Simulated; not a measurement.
## Run report: Ga2O3, single-point calculation

The run: single-point calculation of Ga2O3 (C2/m, 10 atoms in the cell). Method and program: DFT LDA, scalar-relativistic, plane waves, PAW, no spin polarisation.

The structure derives from a Materials Project entry. It belongs to a series of runs on one base structure; here: band edges sought over the zone. Figures and captions count atoms from 1; the log counts them from 0 in places.

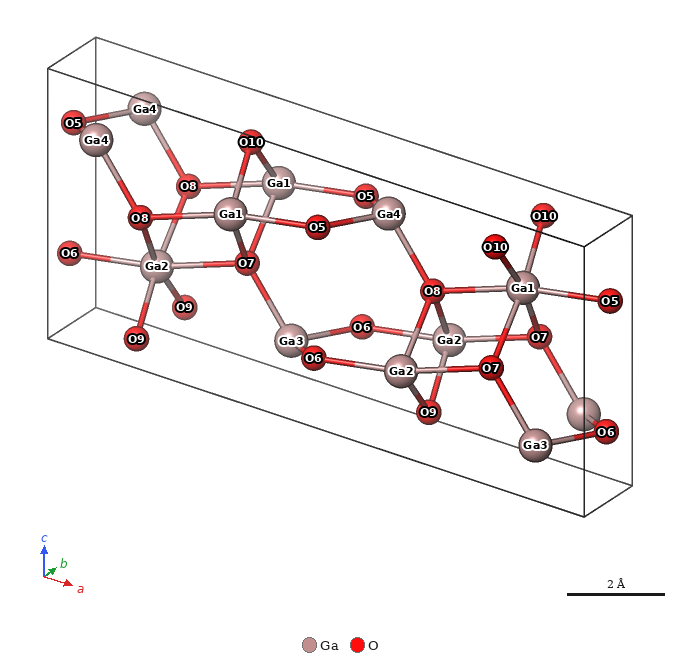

**Figure 1.** The structure as given in the input (ball-and-stick view of the cell 2 times as large as that of the calculation, set on its symmetry axes, seen slightly off an axis; atoms are numbered from 1 in the order of the input). Near neighbours in the crystal (not all of them lie inside the picture): Ga has 6 O at 1.92 to 2.05 Å; Ga has 4 O at 1.82 to 1.85 Å; O has 3 Ga at 1.82 to 1.93 Å; O has 4 Ga at 1.85 to 2.05 Å.

Results in brief

```tsv
quantity	value
outcome	converged
space group (tolerance 0.01 Å)	C2/m (12)
electrons treated	88
free energy	−18163.9039 eV
Fermi energy	9.398 eV
gap on the k-point mesh	2.50 eV
gap on the band path	2.49 eV
pressure	−0.01 GPa
largest force (length of the vector)	0.001 eV/Å
hardware	4 threads of AMD EPYC (Zen 3), 189 GiB of memory available, shared host
wall time	60 s (CPU time 3.7 min)
peak memory	0.92 GiB
```

Input
```yaml
crystal:
  lattice:
    - [6.0675445823, -1.5078877453, 0.0008036731]
    - [6.0675445823, 1.5078877453, 0.0008036731]
    - [-1.3670050921, 0.0, 5.5862031901]
  atoms:
    - { symbol: Ga, position: [0.3411147096, 0.3411147096, 0.6856898533] }
    - { symbol: Ga, position: [0.6588852904, 0.6588852904, 0.3143101467] }
    - { symbol: Ga, position: [0.9093038518, 0.9093038518, 0.2049395695] }
    - { symbol: Ga, position: [0.0906961482, 0.0906961482, 0.7950604305] }
    - { symbol: O, position: [0.5035724711, 0.5035724711, 0.7442034342] }
    - { symbol: O, position: [0.4964275289, 0.4964275289, 0.2557965658] }
    - { symbol: O, position: [0.8269183814, 0.8269183814, 0.4377976677] }
    - { symbol: O, position: [0.1730816186, 0.1730816186, 0.5622023323] }
    - { symbol: O, position: [0.1656939165, 0.1656939165, 0.1093458765] }
    - { symbol: O, position: [0.8343060835, 0.8343060835, 0.8906541235] }
basis:
  ecutwfc: 420
  xc_grid: 2
kpoints:
  mp_grid: { grid: [10, 10, 6] }
  band_path: { path: [VBM, CBM], npoints: 2 }
hamiltonian:
  xc: lda
scf:
  occupations: { method: gaussian, width: 0.01 }
output:
  forces: true
  stress: true
  eigenvalues: true
```

Launch command:
```bash
dft run input.yaml --threads 4 --pin off --max-ram 8192MiB --backend cpu --events-out ev --progress --plain --runs-dir out
```

Log
```
basis.fft_grid_basis auto: the FFT boxes are laid along the combinations [[1, -1, 0], [0, 1, 0], [0, 0, 1]] of the cell's own vectors, 3.016, 6.252 and 5.751 Å long. The dense box has 24×45×40 points. Along the cell's own vectors, as sized, it would have 45×45×40, 1.88 times as many. Of the 4 symmetry operations that the crystal satisfies within crystal.symmetry.tolerance (time reversal apart; of a slab, those that keep its plane) the dense box along the cell's own vectors carries 4, and the one as laid loses 2 of those. basis.fft_grid_basis: typed keeps the cell's own vectors: state it where this run's energies or levels are differenced outside the engine with another run's, or held beside a run that keeps those vectors.
Engine: dft, x86_64-unknown-linux-gnu
Pseudopotentials: kind: paw
Pseudopotential: Ga, paw, valence charge 13, recommended cutoff 420 eV (normal), Ga.paw
Pseudopotential: O, paw, valence charge 6, recommended cutoff 420 eV (normal), O.paw
Functional definition: SPW92
  exchange = slater_x
  correlation = pw_c
Crystal: 10 atoms, lattice volume = 102.222 Å³
Basis set: ecut = 420 eV, 1991 PW (Γ), FFT grids on a1−a2, a2, a3, exchange–correlation on 48×90×80 points (8 copies of the dense FFT grid, shifted against one another)
Bands: 54, of which v1, the nominal top of the filled ones, is band 44 counted from 1 (43 counted from 0)
Symmetry: 4 space group operations
Space group: C2/m (ITA 12), of the structure as read, at distance tolerance 4.7e-5 Å
k-points: 172 of 600
Non-local potential: Ga, projectors of the file, l = 0: 2, l = 1: 2, l = 2: 3, l = 3: 1
Non-local potential: O, projectors of the file, l = 0: 2, l = 1: 2, l = 2: 1
PAW form: soft (Blöchl's): semilocal exchange-correlation on the pseudo side does not see the compensation charge
PAW frozen core: Ga, regenerated for the run's functional, and the local potential with it (the file was generated under x = pbe(κ = 0.804, μ = 0.2195149727645171), c = pbe(β = 0.06672455060314922))
PAW frozen core: O, regenerated for the run's functional, and the local potential with it (the file was generated under x = pbe(κ = 0.804, μ = 0.2195149727645171), c = pbe(β = 0.06672455060314922))
PAW one-centre angular grid: Ga, 590 points (default); XC on 64 Gauss nodes
PAW one-centre angular grid: O, 110 points (default); XC on 64 Gauss nodes
Initial density: superposition of atomic densities (neutral atoms: chi_scale 0, normalization atom), corrected by the library's trained network
Initial wavefunctions: pseudopotential atomic-orbital guess
Functional: x = slater, c = lda
SCF iter   1: F=—  HF=-18163.996622 eV  |F-HF|=—  |Δ(HF+E_count)|=         —  Δρ=1.92e-2  dr2=3.09e-1  ethr=1.77e-3  ⟨swp⟩=6.1  Hψ=34523  notcnv=0  defer=19
preconditioner: auto → Resta (q_TF=auto, 2.661 Å⁻¹)  ε∞=4.8  [insulator: Δε(μ)=2.318 eV  Ē_g=17.768 eV  σ=0.010 eV  W_gap=1.00  n_scr=34 (ndim 8)  ℏωp=34.5 eV  f_vac=0.011  D(μ)=0.00/eV (n_scr^D=0)  ε∞_Penn≈4.8]
SCF iter   2: F=—  HF=-18163.906484 eV  |F-HF|=—  |Δ(HF+E_count)|=   9.01e-2  Δρ=4.18e-3  dr2=7.78e-3  ethr=3.51e-4  ⟨swp⟩=2.0  Hψ=14118  notcnv=0  defer=647
SCF iter   3: F=—  HF=-18163.904514 eV  |F-HF|=—  |Δ(HF+E_count)|=   1.97e-3  Δρ=2.02e-3  dr2=2.22e-3  ethr=8.84e-6  ⟨swp⟩=2.4  Hψ=13508  notcnv=0  defer=647
SCF iter   4: F=—  HF=-18163.903978 eV  |F-HF|=—  |Δ(HF+E_count)|=   5.36e-4  Δρ=5.28e-4  dr2=1.85e-4  ethr=2.53e-6  ⟨swp⟩=2.0  Hψ=14422  notcnv=0  defer=647
SCF iter   5: F=—  HF=-18163.903847 eV  |F-HF|=—  |Δ(HF+E_count)|=   1.31e-4  Δρ=1.43e-4  dr2=1.46e-5  ethr=2.11e-7  ⟨swp⟩=2.0  Hψ=15435  notcnv=0  defer=647
SCF iter   6: F=—  HF=-18163.903851 eV  |F-HF|=—  |Δ(HF+E_count)|=   3.83e-6  Δρ=1.98e-5  dr2=3.23e-7  ethr=1.66e-8  ⟨swp⟩=2.0  Hψ=16208  notcnv=0  defer=647
SCF iter   7: F=—  HF=-18163.903851 eV  |F-HF|=—  |Δ(HF+E_count)|=   2.72e-8  Δρ=9.48e-6  dr2=7.16e-8  ethr=1.14e-10  ⟨swp⟩=9.8  Hψ=40134  notcnv=0
SCF iter   8: F=-18163.903851 eV  HF=-18163.903851 eV  |F-HF|=4.57e-9  |Δ(HF+E_count)|=   5.03e-8  Δρ=3.41e-6  dr2=8.57e-9  ethr=8.14e-11  ⟨swp⟩=4.0  Hψ=32249  notcnv=0
SCF 1 converged in 8 iterations: F = -18163.903851 eV  dr2 = 8.57e-9
  greatest PAW one-centre occupation: 0.998 electrons in one spin orbital (limit 2), on the Ga atom at site 1 (counted from 0), in its partial waves of l = 2
NSCF: frozen V_eff on 68 k-points
NSCF: frozen V_eff on 68 k-points
NSCF: frozen V_eff on 68 k-points
NSCF: frozen V_eff on 68 k-points
NSCF: frozen V_eff on 68 k-points
NSCF: frozen V_eff on 53 k-points
NSCF: frozen V_eff on 5 k-points
NSCF: frozen V_eff on 27 k-points
NSCF: frozen V_eff on 13 k-points
NSCF: frozen V_eff on 12 k-points
NSCF: frozen V_eff on 18 k-points
NSCF: frozen V_eff on 20 k-points
NSCF: frozen V_eff on 4 k-points
NSCF: frozen V_eff on 7 k-points
NSCF: frozen V_eff on 6 k-points
NSCF: frozen V_eff on 3 k-points
SCF converged after 8 iterations
Free energy (F): -18163.903851 eV
Harris-Foulkes:  -18163.903851 eV  (|F-HF|=4.57e-9)
Internal energy: -18163.903851 eV  (E = F + TS)
E sigma→0 (E₀):  -18163.903851 eV
Fermi energy:    9.398076 eV
--- Per-component energies (eV) ---
  E_band       = -100.596300
  E_kinetic    = 1518.108030
  E_local      = -9010.017569  (includes V_loc(G=0)·N_el)
  E_nonlocal   = 2040.472168
  E_hartree    = 4039.577266
  E_xc         = -705.098338
  E_vxc        = -788.625691  (∫ρ·V_xc dr)
  E_paw        = -8572.140958  (= ΣΔE_a)
  E_vpaw       = -1939.705396  (= ΣTr[D̂ρ^β])
  E_aug_tail   = 0.014608  (compensation charges beyond the density's cutoff)
  E_ewald      = -7482.314507
  E_core_change = 7.495449  (= ΣΔE_core)
  E_smearing   = -0.000000  (= −TS)
  E_closure    = 0.000000  (closes the sum)
  Σ components = -18163.903851   (vs F -18163.903851, Δ=0.00e0)
--- Forces (eV/Å), atoms counted from 1 ---
  atom   1  Ga    -0.00034213    -0.00000000     0.00066266
  atom   2  Ga     0.00034213     0.00000000    -0.00066266
  atom   3  Ga     0.00070476    -0.00000000    -0.00061687
  atom   4  Ga    -0.00070476     0.00000000     0.00061687
  atom   5  O     -0.00007693    -0.00000000     0.00026216
  atom   6  O      0.00007693     0.00000000    -0.00026216
  atom   7  O     -0.00022900    -0.00000000     0.00050476
  atom   8  O      0.00022900     0.00000000    -0.00050476
  atom   9  O     -0.00029667    -0.00000000     0.00030071
  atom  10  O      0.00029667     0.00000000    -0.00030071
  max |Σ_I F_I| component: 1.63e-19 eV/Å
--- Stress (GPa, compression-positive) ---
       -0.016237       0.000000      -0.007026
        0.000000      -0.012861      -0.000000
       -0.007026      -0.000000      -0.013884
  P = ⅓ Tr σ = -0.0143 GPa (-0.143 kbar)
--- Band table (eV; the first three rows and the last of 172) ---
  k-point 0: bands = ["-10.7638", "-9.4831", "-9.4697", "-9.3677", "-8.8382", "-8.8380", "-4.8927", "-4.8546", "-4.8486", "-4.8031", "-4.6588", "-4.6441", "-4.6433", "-4.6284", "-4.5747", "-4.4376", "-4.4260", "-4.4247", "-4.3782", "-4.3599", "-4.3387", "-4.3380", "-4.2766", "-4.1807", "-4.0076", "-3.9706", "0.9218", "2.0299", "3.2953", "3.8064", "4.4808", "5.3976", "5.4517", "5.8511", "6.0956", "6.2127", "6.4306", "6.5101", "7.1633", "7.4525", "7.4579", "7.6374", "7.8497", "8.1308", "10.6471", "13.8358", "14.7953", "14.9567", "15.8677", "16.8830", "17.5373", "17.5380", "19.2856", "20.4295"]
  k-point 1: bands = ["-10.7100", "-9.6041", "-9.4691", "-9.3122", "-8.8976", "-8.7902", "-4.8838", "-4.8557", "-4.8494", "-4.8018", "-4.7206", "-4.6581", "-4.6346", "-4.6156", "-4.5625", "-4.4500", "-4.4380", "-4.4235", "-4.4046", "-4.3454", "-4.3375", "-4.3302", "-4.2756", "-4.1583", "-4.0998", "-3.8276", "1.0503", "2.1628", "3.1351", "3.8508", "4.5365", "5.3722", "5.5923", "5.8173", "6.0362", "6.1420", "6.3254", "6.4957", "7.0154", "7.4651", "7.4710", "7.5307", "7.7857", "7.9055", "11.1204", "13.9736", "14.7819", "14.9766", "15.7269", "16.9042", "17.2171", "17.8669", "19.5355", "20.6016"]
  k-point 2: bands = ["-10.5707", "-9.8207", "-9.4808", "-9.2366", "-8.9408", "-8.7786", "-4.8626", "-4.8572", "-4.8514", "-4.7948", "-4.7919", "-4.7138", "-4.6112", "-4.5831", "-4.5606", "-4.4786", "-4.4689", "-4.4262", "-4.4100", "-4.3610", "-4.3353", "-4.3005", "-4.2740", "-4.1646", "-4.1138", "-3.6873", "1.4242", "2.3993", "2.8192", "3.8156", "4.7578", "5.4304", "5.4678", "5.8153", "6.0013", "6.0896", "6.1876", "6.5246", "6.7378", "6.9586", "7.4812", "7.5249", "7.6179", "7.8569", "12.0631", "13.8632", "14.7676", "15.1405", "15.7663", "16.2885", "17.6652", "18.0017", "19.8743", "20.1296"]
  k-point 171: bands = ["-10.3265", "-9.8548", "-9.6649", "-9.3395", "-9.0045", "-8.7211", "-4.8690", "-4.8631", "-4.8610", "-4.8411", "-4.7949", "-4.7934", "-4.6462", "-4.5862", "-4.5844", "-4.5566", "-4.4976", "-4.4906", "-4.4060", "-4.4033", "-4.3324", "-4.3216", "-4.2713", "-4.2384", "-3.6639", "-3.4513", "2.2634", "2.5772", "2.8034", "3.3643", "4.3675", "4.8570", "5.0675", "5.3500", "5.6554", "5.8829", "6.2741", "6.8513", "7.2500", "7.4171", "7.4737", "7.5331", "7.5371", "8.1333", "13.4196", "13.4943", "14.4650", "14.7450", "15.0463", "15.6164", "17.8317", "18.3171", "19.8337", "20.1959"]
```

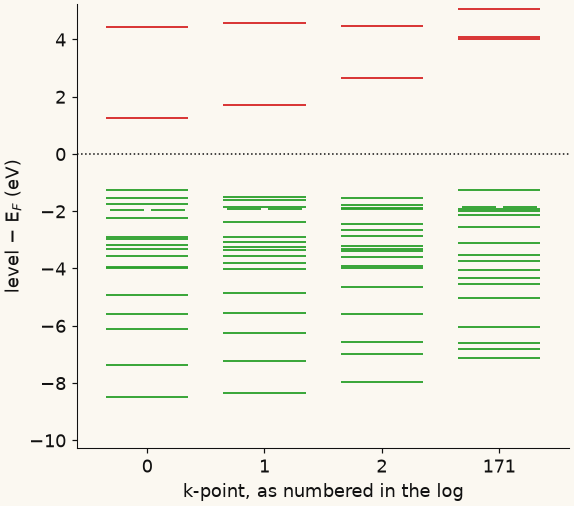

**Figure 2.** Kohn–Sham levels near the Fermi level (dotted) at the few k-points that the log prints; levels within 0.02 eV of each other stand side by side. Among these points the highest filled and lowest empty levels are 2.51 eV apart; the gap on the full mesh, 2.50 eV, has an edge at a point that isn't printed.
